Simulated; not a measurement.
## Phonons of TaC (Fm-3m) against volume

Aim: how do the optical modes of TaC (Fm-3m) move with volume?

Method: DFT LDA, scalar-relativistic, plane waves, PAW; PAW set soft_1.

The database entry behind the starting cell differs from later determinations by our own check (0.1 to 0.3 % short, probably kX units), so it need not match the best structure at ambient conditions.

## (1) The starting structure

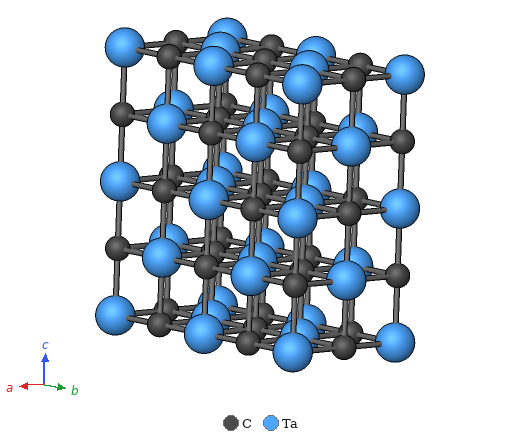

The starting structure, seen from a free direction (carbon dark grey, tantalum blue). 1×2×2 cells are drawn. This picture shows the conventional cell, with its axes. Some periodic images of atoms are drawn too.

Coordinates:

```cif
data_structure
_symmetry_space_group_name_H-M 'P 1'
_symmetry_Int_Tables_number 1
_cell_length_a 3.1438
_cell_length_b 3.1438
_cell_length_c 3.1438
_cell_angle_alpha 60.000
_cell_angle_beta 60.000
_cell_angle_gamma 60.000
_cell_volume 21.97
loop_
_atom_site_label
_atom_site_type_symbol
_atom_site_fract_x
_atom_site_fract_y
_atom_site_fract_z
_atom_site_occupancy
C1 C 0.50000 0.50000 0.50000 1
Ta2 Ta 0.00000 0.00000 0.00000 1
```

## (2) Relaxation

Harmonic phonons are second derivatives at a point where the forces vanish, and they are wanted at zero stress, so atoms and cell are relaxed first.

The input, input.yaml:

```yaml
crystal:
  lattice:
    - [0.0, 2.223, 2.223]
    - [2.223, 0.0, 2.223]
    - [2.223, 2.223, 0.0]
  atoms:
    - { symbol: C, position: [0.5, 0.5, 0.5] }
    - { symbol: Ta, position: [0.0, 0.0, 0.0] }
kpoints:
  mp_grid: { grid: [16, 16, 16] }
hamiltonian:
  xc: lda
  pseudopotentials: { kind: paw, paw: { folder: soft_1 }, xc_functional: pbe }
scf:
  occupations: { method: gaussian, width: 0.1 }
output:
  forces: true
  stress: true
  eigenvalues: true
relax:
  adjacent_minimum: "off"
  f_tol: 0.005
  max_steps: 80
  cell: { stress_tol: 0.05 }
```

The run is started by

```bash
$ dft run input.yaml --threads 4 --pin off --max-ram 10240MiB --backend cpu --events-out ev --progress --plain --runs-dir out
```

Numbers of over 12 decimals in the logs are rounded to 6 here.

The log of the run:

```text
Engine: dft, x86_64-unknown-linux-gnu
Pseudopotentials: kind: paw
Pseudopotential: C, paw, valence charge 4, recommended cutoff 420 eV (normal), soft_1/C.paw
Pseudopotential: Ta, paw, valence charge 13, recommended cutoff 420 eV (normal), soft_1/Ta.paw
Functional definition: SPW92
  exchange = slater_x
  correlation = pw_c
Crystal: 2 atoms, lattice volume = 21.971 Å³
Basis set: ecut = 420 eV, 411 PW (Γ)
Bands: 13, of which v1, the nominal top of the filled ones, is band 9 counted from 1 (8 counted from 0)
Symmetry: 48 space group operations
Space group: Fm-3m (ITA 225), of the structure as read, at distance tolerance 2.8e-5 Å
k-points: 145 of 4096
Non-local potential: C, projectors of the file, l = 0: 2, l = 1: 2, l = 2: 1
Non-local potential: Ta, projectors of the file, l = 0: 3, l = 1: 2, l = 2: 2, l = 3: 1
PAW form: soft (Blöchl's): semilocal exchange-correlation on the pseudo side does not see the compensation charge
PAW frozen core: C, regenerated for the run's functional, and the local potential with it (the file was generated under x = pbe(κ = 0.804, μ = 0.219515), c = pbe(β = 0.066725))
PAW frozen core: Ta, regenerated for the run's functional, and the local potential with it (the file was generated under x = pbe(κ = 0.804, μ = 0.219515), c = pbe(β = 0.066725))
PAW one-centre angular grid: C, 110 points (default); XC on 64 Gauss nodes
PAW one-centre angular grid: Ta, 590 points (default); XC on 64 Gauss nodes
Initial density: superposition of atomic densities (chi_scale 0.1, normalization cell, long waves kept (reshape's long-wave potential 0.00 eV rms))
Initial wavefunctions: pseudopotential atomic-orbital guess
Functional: x = slater, c = lda
SCF iter   1: F=—  HF=-9928.614658 eV  |F-HF|=—  |Δ(HF+E_count)|=         —  Δρ=1.06e-1  dr2=3.48e0  ethr=3.10e-3  ⟨swp⟩=5.0  Hψ=9003  notcnv=0
preconditioner: auto → none  [metal: Δε(μ)=0.023 eV  Ē_g=11.019 eV  σ=0.100 eV  W_gap=0.13  n_scr=8 (ndim 8)  ℏωp=23.8 eV  f_vac=0.000  D(μ)=0.82/eV (n_scr^D=8)  sad-step TF]
SCF iter   2: F=—  HF=-9928.159799 eV  |F-HF|=—  |Δ(HF+E_count)|=   4.55e-1  Δρ=7.30e-2  dr2=1.67e0  ethr=3.10e-3  ⟨swp⟩=2.0  Hψ=3402  notcnv=0  defer=52
SCF iter   3: F=—  HF=-9927.723934 eV  |F-HF|=—  |Δ(HF+E_count)|=   4.36e-1  Δρ=4.95e-3  dr2=4.51e-3  ethr=3.10e-3  ⟨swp⟩=2.1  Hψ=3095  notcnv=0  defer=52
SCF iter   4: F=—  HF=-9927.724084 eV  |F-HF|=—  |Δ(HF+E_count)|=   1.51e-4  Δρ=7.45e-4  dr2=3.96e-5  ethr=2.65e-5  ⟨swp⟩=1.7  Hψ=3500  notcnv=0  defer=51
SCF iter   5: F=—  HF=-9927.724154 eV  |F-HF|=—  |Δ(HF+E_count)|=   7.01e-5  Δρ=1.13e-4  dr2=2.02e-6  ethr=2.33e-7  ⟨swp⟩=2.2  Hψ=3079  notcnv=0  defer=51
SCF iter   6: F=—  HF=-9927.724154 eV  |F-HF|=—  |Δ(HF+E_count)|=   8.31e-7  Δρ=4.88e-5  dr2=3.68e-7  ethr=1.19e-8  ⟨swp⟩=2.0  Hψ=3079  notcnv=0  defer=51
SCF iter   7: F=-9927.724153 eV  HF=-9927.724153 eV  |F-HF|=2.32e-8  |Δ(HF+E_count)|=   1.77e-7  Δρ=1.36e-5  dr2=2.92e-8  ethr=5.88e-10  ⟨swp⟩=6.1  Hψ=7783  notcnv=0
SCF 1 converged in 7 iterations: F = -9927.724153 eV  dr2 = 2.92e-8
  greatest PAW one-centre occupation: 0.999 electrons in one spin orbital (limit 2), on the Ta atom at site 1 (counted from 0), in its partial waves of l = 0
relax step   1: F+E_penalty+E_count = -9927.72415346 eV  Δ(F+E_penalty+E_count) = +0.000e0 eV  max|allowed force component| = 6.048e-30 eV/Å  Δτ_max = 0.0000 Å  P = -7.480 GPa  Ω = 21.971 Å³  (7 SCF iters, dr2 threshold 1.00e-7 eV, accepted)
Crystal: 2 atoms, lattice volume = 21.224 Å³
Initial density: handed on by an earlier stage of this run
Initial wavefunctions: those handed on with the density
iter 1 solved again at ethr=7.51e-5 eV; its pass at ethr=3.10e-3 eV (dr2=1.28e-2 eV) is discarded
SCF iter   1: F=—  HF=-9927.735721 eV  |F-HF|=—  |Δ(HF+E_count)|=         —  Δρ=7.02e-3  dr2=1.25e-2  ethr=7.51e-5  ⟨swp⟩=1.0  Hψ=11680  notcnv=0
preconditioner: auto → none  [metal: Δε(μ)=0.043 eV  Ē_g=10.647 eV  σ=0.100 eV  W_gap=0.24  n_scr=8 (ndim 8)  ℏωp=24.2 eV  f_vac=0.000  D(μ)=0.32/eV (n_scr^D=0)]
SCF iter   2: F=—  HF=-9927.732653 eV  |F-HF|=—  |Δ(HF+E_count)|=   3.07e-3  Δρ=2.24e-3  dr2=1.38e-3  ethr=7.38e-5  ⟨swp⟩=2.0  Hψ=2200  notcnv=0
SCF iter   3: F=—  HF=-9927.732281 eV  |F-HF|=—  |Δ(HF+E_count)|=   3.71e-4  Δρ=3.03e-4  dr2=1.52e-5  ethr=8.10e-6  ⟨swp⟩=2.0  Hψ=2241  notcnv=0
SCF iter   4: F=—  HF=-9927.732278 eV  |F-HF|=—  |Δ(HF+E_count)|=   3.39e-6  Δρ=3.66e-5  dr2=1.62e-7  ethr=8.95e-8  ⟨swp⟩=2.1  Hψ=2325  notcnv=0
iter 5 did not close the SCF: its close was put off for the readings that it lacked (scf_convergence_deferred on its scf_iter line)
SCF iter   5: F=-9927.732278 eV  HF=-9927.732278 eV  |F-HF|=2.20e-10  |Δ(HF+E_count)|=   1.13e-9  Δρ=3.35e-6  dr2=1.10e-9  ethr=9.54e-10  ⟨swp⟩=2.3  Hψ=2593  notcnv=0
SCF iter   6: F=-9927.732278 eV  HF=-9927.732278 eV  |F-HF|=2.36e-11  |Δ(HF+E_count)|=  2.20e-10  Δρ=4.02e-7  dr2=3.56e-11  ethr=6.46e-12  ⟨swp⟩=1.5  Hψ=5342  notcnv=0
SCF 2 converged in 6 iterations: F = -9927.732278 eV  dr2 = 3.56e-11
relax step   2: F+E_penalty+E_count = -9927.73227780 eV  Δ(F+E_penalty+E_count) = -8.124e-3 eV  max|allowed force component| = 1.525e-29 eV/Å  Δτ_max = 0.0000 Å  P = +4.789 GPa  Ω = 21.224 Å³  energy of the carried Pulay correction = +1.001e-3 eV  (6 SCF iters, dr2 threshold 2.00e-7 eV, accepted)
Crystal: 2 atoms, lattice volume = 21.509 Å³
iter 1 solved again at ethr=1.21e-5 eV; its pass at ethr=3.10e-3 eV (dr2=2.05e-3 eV) is discarded
SCF iter   1: F=—  HF=-9927.736509 eV  |F-HF|=—  |Δ(HF+E_count)|=         —  Δρ=2.77e-3  dr2=2.00e-3  ethr=1.21e-5  ⟨swp⟩=1.0  Hψ=10464  notcnv=0
preconditioner: auto → none  [metal: Δε(μ)=0.046 eV  Ē_g=10.485 eV  σ=0.100 eV  W_gap=0.25  n_scr=8 (ndim 8)  ℏωp=24.0 eV  f_vac=0.000  D(μ)=0.33/eV (n_scr^D=0)]
SCF iter   2: F=—  HF=-9927.736022 eV  |F-HF|=—  |Δ(HF+E_count)|=   4.86e-4  Δρ=8.90e-4  dr2=2.23e-4  ethr=1.18e-5  ⟨swp⟩=2.0  Hψ=2204  notcnv=0
SCF iter   3: F=—  HF=-9927.735962 eV  |F-HF|=—  |Δ(HF+E_count)|=   5.98e-5  Δρ=1.19e-4  dr2=2.34e-6  ethr=1.31e-6  ⟨swp⟩=2.0  Hψ=2249  notcnv=0
SCF iter   4: F=—  HF=-9927.735965 eV  |F-HF|=—  |Δ(HF+E_count)|=   2.49e-6  Δρ=1.51e-5  dr2=3.04e-8  ethr=1.38e-8  ⟨swp⟩=2.1  Hψ=2376  notcnv=0
iter 5 did not close the SCF: its close was put off for the readings that it lacked (scf_convergence_deferred on its scf_iter line)
SCF iter   5: F=-9927.735965 eV  HF=-9927.735965 eV  |F-HF|=1.27e-11  |Δ(HF+E_count)|=  4.93e-10  Δρ=1.35e-6  dr2=1.61e-10  ethr=1.79e-10  ⟨swp⟩=2.3  Hψ=2602  notcnv=0
SCF iter   6: F=-9927.735965 eV  HF=-9927.735965 eV  |F-HF|=9.09e-12  |Δ(HF+E_count)|=  6.55e-11  Δρ=1.41e-7  dr2=4.53e-12  ethr=1.00e-12  ⟨swp⟩=1.0  Hψ=5264  notcnv=0
SCF 3 converged in 6 iterations: F = -9927.735965 eV  dr2 = 4.53e-12
relax step   3: F+E_penalty+E_count = -9927.73596484 eV  Δ(F+E_penalty+E_count) = -3.687e-3 eV  max|allowed force component| = 3.090e-30 eV/Å  Δτ_max = 0.0000 Å  P = -0.160 GPa  Ω = 21.509 Å³  energy of the carried Pulay correction = +6.146e-4 eV  (6 SCF iters, dr2 threshold 2.00e-7 eV, accepted)
[...]
relax step   4: F+E_penalty+E_count = -9927.73598216 eV  Δ(F+E_penalty+E_count) = -1.733e-5 eV  max|allowed force component| = 2.564e-30 eV/Å  Δτ_max = 0.0000 Å  P = -0.003 GPa  Ω = 21.500 Å³  energy of the carried Pulay correction = +6.272e-4 eV  (6 SCF iters, dr2 threshold 6.39e-8 eV, accepted)
Initial wavefunctions: pseudopotential atomic-orbital guess (no wavefunctions were taken with the density)
iter 1 solved again at ethr=3.38e-8 eV; its pass at ethr=3.10e-3 eV (dr2=5.75e-6 eV) is discarded
SCF iter   1: F=—  HF=-9927.735420 eV  |F-HF|=—  |Δ(HF+E_count)|=         —  Δρ=6.44e-5  dr2=1.33e-7  ethr=3.38e-8  ⟨swp⟩=3.0  Hψ=14395  notcnv=0
preconditioner: auto → none  [metal: Δε(μ)=0.045 eV  Ē_g=10.499 eV  σ=0.100 eV  W_gap=0.25  n_scr=8 (ndim 8)  ℏωp=24.0 eV  f_vac=0.000  D(μ)=0.33/eV (n_scr^D=0)]
SCF iter   2: F=—  HF=-9927.735419 eV  |F-HF|=—  |Δ(HF+E_count)|=   1.71e-6  Δρ=3.14e-5  dr2=2.43e-8  ethr=7.83e-10  ⟨swp⟩=2.2  Hψ=2688  notcnv=0
SCF iter   3: F=—  HF=-9927.735419 eV  |F-HF|=—  |Δ(HF+E_count)|=   2.33e-8  Δρ=2.85e-6  dr2=1.99e-10  ethr=1.43e-10  ⟨swp⟩=2.0  Hψ=2939  notcnv=0
iter 4 did not close the SCF: its close was put off for the readings that it lacked (scf_convergence_deferred on its scf_iter line)
SCF iter   4: F=-9927.735419 eV  HF=-9927.735419 eV  |F-HF|=7.28e-12  |Δ(HF+E_count)|=  2.69e-10  Δρ=1.25e-7  dr2=1.00e-12  ethr=1.17e-12  ⟨swp⟩=1.5  Hψ=2164  notcnv=0
iter 5 did not close the SCF: its close was put off for the readings that it lacked (scf_convergence_deferred on its scf_iter line)
SCF iter   5: F=-9927.735419 eV  HF=-9927.735419 eV  |F-HF|=5.46e-12  |Δ(HF+E_count)|=  3.64e-12  Δρ=2.15e-8  dr2=3.50e-14  ethr=1.00e-12  ⟨swp⟩=1.0  Hψ=1885  notcnv=0
iter 6 did not close the SCF: its close was put off for the readings that it lacked (scf_convergence_deferred on its scf_iter line)
SCF iter   6: F=-9927.735419 eV  HF=-9927.735419 eV  |F-HF|=3.64e-12  |Δ(HF+E_count)|=  5.46e-12  Δρ=1.86e-9  dr2=5.82e-16  ethr=1.00e-12  ⟨swp⟩=1.0  Hψ=1885  notcnv=0
iter 7 did not close the SCF: its close was put off for the readings that it lacked (scf_convergence_deferred on its scf_iter line)
SCF iter   7: F=-9927.735419 eV  HF=-9927.735419 eV  |F-HF|=3.64e-12  |Δ(HF+E_count)|=  5.46e-12  Δρ=2.65e-10  dr2=1.01e-17  ethr=1.00e-12  ⟨swp⟩=1.0  Hψ=1885  notcnv=0
SCF iter   8: F=-9927.735419 eV  HF=-9927.735419 eV  |F-HF|=0.00e0  |Δ(HF+E_count)|=    0.00e0  Δρ=3.70e-11  dr2=5.77e-20  ethr=1.00e-12  ⟨swp⟩=1.8  Hψ=4749  notcnv=0
SCF 5 converged in 8 iterations: F = -9927.735419 eV  dr2 = 5.77e-20
relax step   5: F+E_penalty+E_count = -9927.73541858 eV  Δ(F+E_penalty+E_count) = +5.636e-4 eV  max|allowed force component| = 2.695e-30 eV/Å  Δτ_max = 0.0000 Å  P = -0.038 GPa  Ω = 21.500 Å³  stress off target by 3.80e-2 GPa  SCF on the basis re-selected at this cell (its energy is not comparable with the rows above)  (8 SCF iters)
basis re-selected at this cell: Δ(F+E_penalty+E_count) = +5.636e-4 eV, ΔP = -0.035 GPa vs the last step (what re-selecting the basis moved, of the pressure what is left beyond the Pulay correction that the steps carried, after the strain that the cell walked since its last selection, with what the two solves' SCF thresholds leave and, on support functions, any second-order correction that the steps lacked; it is no m [...]
SCF converged after 8 iterations
Free energy (F): -9927.735419 eV
Harris-Foulkes:  -9927.735419 eV  (|F-HF|=0.00e0)
Internal energy: -9927.733780 eV  (E = F + TS)
E sigma→0 (E₀):  -9927.734599 eV
Entropy (-TS):   -0.001639 eV (-0.819 meV/atom)
Fermi energy:    20.118850 eV
--- Per-component energies (eV) ---
  E_band       = -61.156701
  E_kinetic    = 482.742130
  E_local      = -535.250276  (includes V_loc(G=0)·N_el)
  E_nonlocal   = 18.793724
  E_hartree    = 191.595367
  E_xc         = -367.240457
  E_vxc        = -294.441614  (∫ρ·V_xc dr)
  E_paw        = -8150.312961  (= ΣΔE_a)
  E_vpaw       = -116.191521  (= ΣTr[D̂ρ^β])
  E_aug_tail   = 0.000121  (compensation charges beyond the density's cutoff)
  E_ewald      = -1568.383258
  E_core_change = 0.321830  (= ΣΔE_core)
  E_smearing   = -0.001639  (= −TS)
  E_closure    = -0.000000  (closes the sum)
  Σ components = -9927.735419   (vs F -9927.735419, Δ=0.00e0)
--- Forces (eV/Å), atoms counted from 1 ---
  atom   1  C      0.00000000     0.00000000     0.00000000
  atom   2  Ta    -0.00000000    -0.00000000     0.00000000
  max |Σ_I F_I| component: 3.55e-30 eV/Å
--- Stress (GPa, compression-positive) ---
       -0.038027       0.000000      -0.000000
        0.000000      -0.038027       0.000000
       -0.000000       0.000000      -0.038027
  P = ⅓ Tr σ = -0.0380 GPa (-0.380 kbar)
--- Band table (eV; the first three rows and the last of 145) ---
  k-point 0: bands = [... 5 lower, 18.7500, 18.7500, 18.7500, 19.6812, 19.6812, 19.6812, 20.8319, 20.8319]
  k-point 1: bands = [... 5 lower, 18.1603, 18.5112, 18.5112, 19.2818, 19.2818, 20.0436, 21.6960, 21.6960]
  k-point 2: bands = [... 5 lower, 17.1332, 17.6359, 17.6359, 19.4418, 19.4418, 20.4758, 23.0784, 23.0784]
  k-point 144: bands = [... 5 lower, 14.7698, 15.1497, 15.1497, 21.8134, 21.8134, 24.4092, 25.3255, 26.9056]
--- Relaxed structure (4 steps of the walk, 4 accepted, 1 SCFs on fresh bases) ---
  F+E_penalty+E_count = -9927.73541858 eV   max|allowed force component| = 2.695e-30 eV/Å   (the final SCF, on the basis selected at the relaxed cell)
  cell:  # Å, volume = 21.5001 Å³
    - [0, 2.207005, 2.207005]
    - [2.207005, 0, 2.207005]
    - [2.207005, 2.207005, 0]
  atoms:
    - { symbol: C, position: [0.5, 0.5, 0.5] }
    - { symbol: Ta, position: [0, 0, 0] }
```

The job ended after 3.2 s (4 threads of AMD EPYC 7B13 (Zen 3), shared host; peak memory 0.41 GiB).

The steps of the relaxation:

```
step  energy less that of the first step (eV)  largest force component (eV/Å)  pressure (GPa)  volume (Å³)
   1                                   0.0000                          0.0000           -7.48        21.97
   2                                  -0.0081                          0.0000            4.79        21.22
   3                                  -0.0118                          0.0000           -0.16        21.51
   4                                  -0.0118                          0.0000            0.00        21.50
  5*                                  -0.0113                          0.0000           -0.04        21.50
```

Relaxation steps marked * repeat the geometry before them on a plane-wave basis chosen anew for their cell, so energy and pressure can jump there.

Forces are held to the 48 operations that the run works with; a distortion that breaks them can't arise in this run.

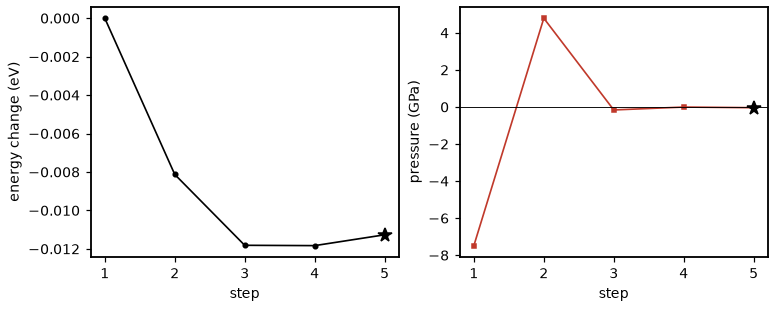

Energy and pressure along the relaxation. Stars mark steps on a basis chosen anew.

| conventional cell, symmetrised | before | after | change |
| --- | --- | --- | --- |
| a (Å) | 4.446 | 4.414 | -0.7 % |
| b (Å) | 4.446 | 4.414 | -0.7 % |
| c (Å) | 4.446 | 4.414 | -0.7 % |
| volume (Å³/atom) | 10.99 | 10.75 | -2.1 % |

The relaxed structure:

```cif
data_structure
_symmetry_space_group_name_H-M 'P 1'
_symmetry_Int_Tables_number 1
_cell_length_a 3.1212
_cell_length_b 3.1212
_cell_length_c 3.1212
_cell_angle_alpha 60.000
_cell_angle_beta 60.000
_cell_angle_gamma 60.000
_cell_volume 21.50
loop_
_atom_site_label
_atom_site_type_symbol
_atom_site_fract_x
_atom_site_fract_y
_atom_site_fract_z
_atom_site_occupancy
C1 C 0.50000 0.50000 0.50000 1
Ta2 Ta 0.00000 0.00000 0.00000 1
```

Numbers from this step:

```
pressure          : -0.03803 GPa
volume per atom   : 10.75 Å³
gap on the k-mesh : 0 eV
```

In this step the volume went from 10.99 to 10.75 Å³/atom.

## (3) Tight relaxation

Phonons need small forces and stress, so the relaxation is finished with tight tolerances on 16×16×16 k points.

input.yaml, the sections that differ from step 2:

```yaml
crystal:
  lattice:
    - [0.0, 2.2070045029, 2.2070045029]
    - [2.2070045029, 0.0, 2.2070045029]
    - [2.2070045029, 2.2070045029, 0.0]
  atoms:
    - { symbol: C, position: [0.5, 0.5, 0.5] }
    - { symbol: Ta, position: [0.0, 0.0, 0.0] }
scf:
  occupations: { method: methfessel_paxton, width: 0.2 }
output:
  forces: true
  stress: true
  eigenvalues: true
  write_density: true
  write_potential: true
  elf: true
  volumetric_format: npy
relax:
  adjacent_minimum: "off"
  f_tol: 0.001
  max_steps: 60
  cell: { stress_tol: 0.01 }
# kpoints, hamiltonian: as in step 2
```

The log of the run:

```text
[...]
Crystal: 2 atoms, lattice volume = 21.500 Å³
Basis set: ecut = 420 eV, 411 PW (Γ)
Bands: 13, of which v1, the nominal top of the filled ones, is band 9 counted from 1 (8 counted from 0)
Symmetry: 48 space group operations
[...]
k-points: 145 of 4096
[...]
k-point 144: bands = [... 5 lower, 14.7728, 15.1528, 15.1528, 21.8173, 21.8173, 24.4136, 25.3304, 26.9110]
--- Relaxed structure (3 steps of the walk, 3 accepted, 1 SCFs on fresh bases) ---
[...]
cell:  # Å, volume = 21.4965 Å³
    - [0, 2.206884, 2.206884]
    - [2.206884, 0, 2.206884]
    - [2.206884, 2.206884, 0]
  atoms:
    - { symbol: C, position: [0.5, 0.5, 0.5] }
    - { symbol: Ta, position: [0, 0, 0] }
[key lines of the parts left out:]
SCF converged after 3 iterations
Free energy (F): -9927.733795 eV
Fermi energy:    20.123755 eV
P = ⅓ Tr σ = 0.0001 GPa (0.001 kbar)
```

It took 2.4 s on 4 threads; peak memory 0.41 GiB.

Little changed from the start: no atom moved by 0.005 Å and no cell edge by 0.1 %.

Numbers from this step:

```
pressure : 1.16e-4 GPa
```

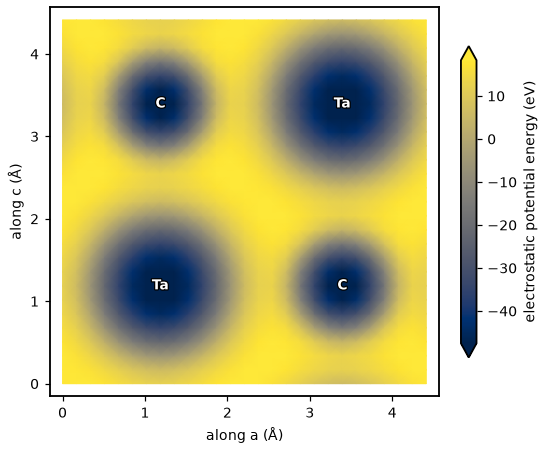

Electrostatic potential energy in the ac plane of the conventional cell at fractional y = 0.000, with atoms of C and Ta within 0.2 Å of it. With pseudopotentials it is smooth inside the atoms' cores, unlike the true potential. The map starts off the cell's origin, so that atoms lie inside it.

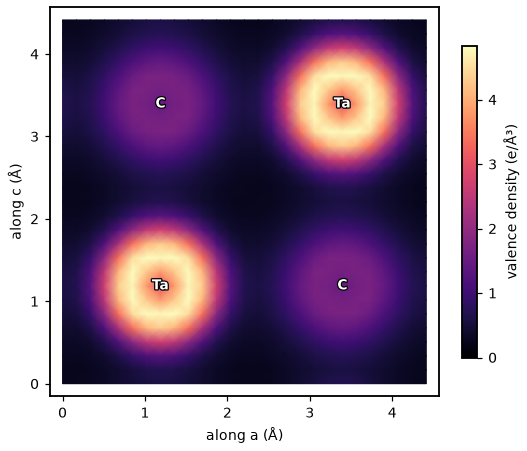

Valence density in the ac plane of the conventional cell at fractional y = 0.000, with atoms of C and Ta within 0.2 Å of it. It is the smooth field of the valence electrons, not physical close to the nuclei. The map starts off the cell's origin, so that atoms lie inside it.

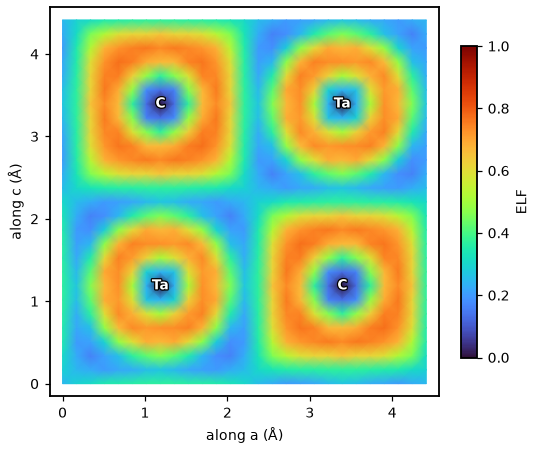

ELF in the ac plane of the conventional cell at fractional y = 0.000, with atoms of C and Ta within 0.2 Å of it. It is the smooth field of the valence electrons, not physical close to the nuclei. The map starts off the cell's origin, so that atoms lie inside it.

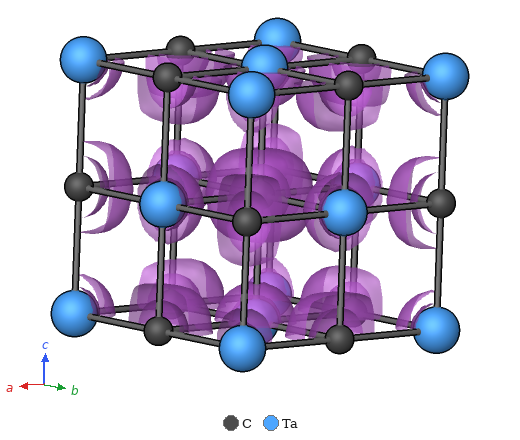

Surface of ELF = 0.69.

The forces vanish by symmetry and the pressure is 0.000 GPa, within the tolerances set. The cell now holds 10.75 Å³/atom.

(Part 1 of 2 ends here.)

[Logs are printed without paths, hosts, clocks, repeated set-up lines and the standing remarks that a program may print on its own settings, such as how far it seeks lower states.]

[Hosts, paths, dates, database ids (printed as entryN), source tags and the programs' standing remarks are cut or masked in the printed files.]
